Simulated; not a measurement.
# Structure of SeO₂

SeO₂, tetragonal, space group P4₂/mbc (No. 135), a = 8.358 Å and c = 5.080 Å. The picture shows the structure after relaxing cell and atoms with PBEsol.

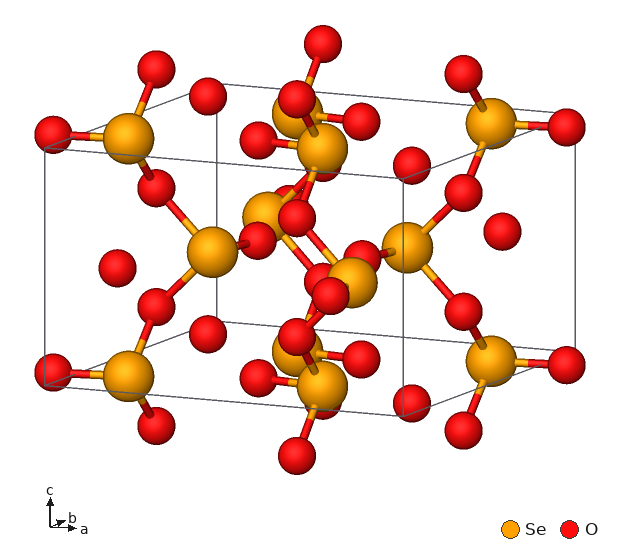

The frame is the conventional cell. Atoms beyond the cell are drawn where they complete the neighbours of those inside.

Each Se has three O neighbours, one at 1.64 Å and two at 1.81 Å. The bonds drawn link the atoms into chains.

The conventional cell holds 8 formula units in 354.9 Å³, which makes a density of 4.15 g/cm³. The structure is taken as given: this run doesn't tell whether it is the form that the compound takes at room conditions.

Measured cost: 1.7 min on 4 threads of Arm Neoverse V2, shared host (cell relaxation, PBEsol, SeO2, 24 atoms, k-mesh 4×4×5, cutoff 420 eV).
